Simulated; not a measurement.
# BaZrO₃: crystal structure

BaZrO₃, cubic, space group Pm3̄m (No. 221), a = 4.227 Å. Cell and atoms were relaxed with PBE.

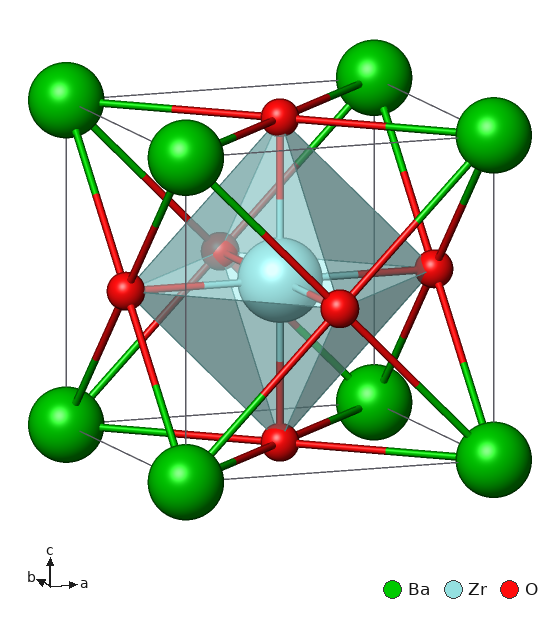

The Zr atoms sit inside the shaded polyhedra. The frame is the conventional cell.

Each Ba has twelve O neighbours, 2.99 Å away, at the corners of a regular cuboctahedron. Each Zr has six O neighbours, 2.11 Å away, at the corners of a regular octahedron. The BaO₁₂ cuboctahedra share faces and corners with one another. The ZrO₆ octahedra share corners with one another. Each O is bound to four Ba and two Zr. Taken together, the bonds run through the whole crystal in three dimensions.

With 1 formula unit in a cell of 75.5 Å³ the density is 6.08 g/cm³.

Cost of the run (cell relaxation, PBE, BaZrO3, 5 atoms, k-mesh 6×6×6, cutoff 420 eV): 5.4 s of wall time on 4 threads of Arm Neoverse V1, shared host.
